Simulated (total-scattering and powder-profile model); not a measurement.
# Preferred orientation in the powder pattern of MgCO₃

Magnesite (MgCO₃) in the trigonal space group R3̄c, with a = 4.633 Å and c = 15.016 Å. The lines were simulated for Cu Kα₁ radiation, once for crystallites that point in all directions alike and once for a sample with a preferred orientation. Lines that stand closer than their width are drawn as one, and each pattern is scaled to its own strongest.

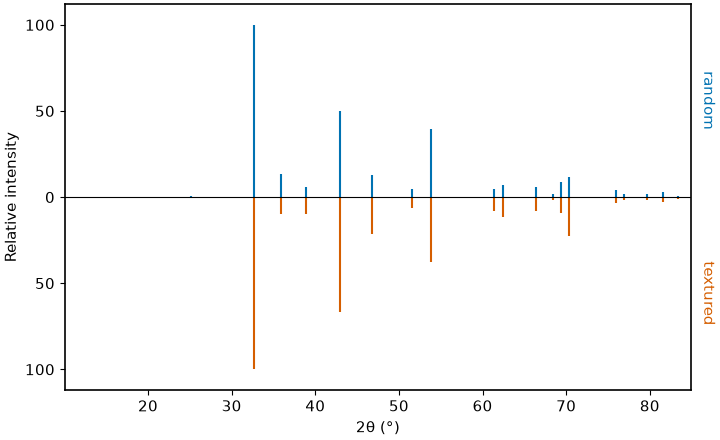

The clearest sign is the peak at 43.0°, (113): 50 % of the strongest in the random powder, 67 % in the textured one. The texture follows the March–Dollase function with parameter 0.7, under 1: crystallites lie mostly with (100) planes (on hexagonal axes) parallel to the sample's surface, as plates do, and reflections of planes near to them gain.
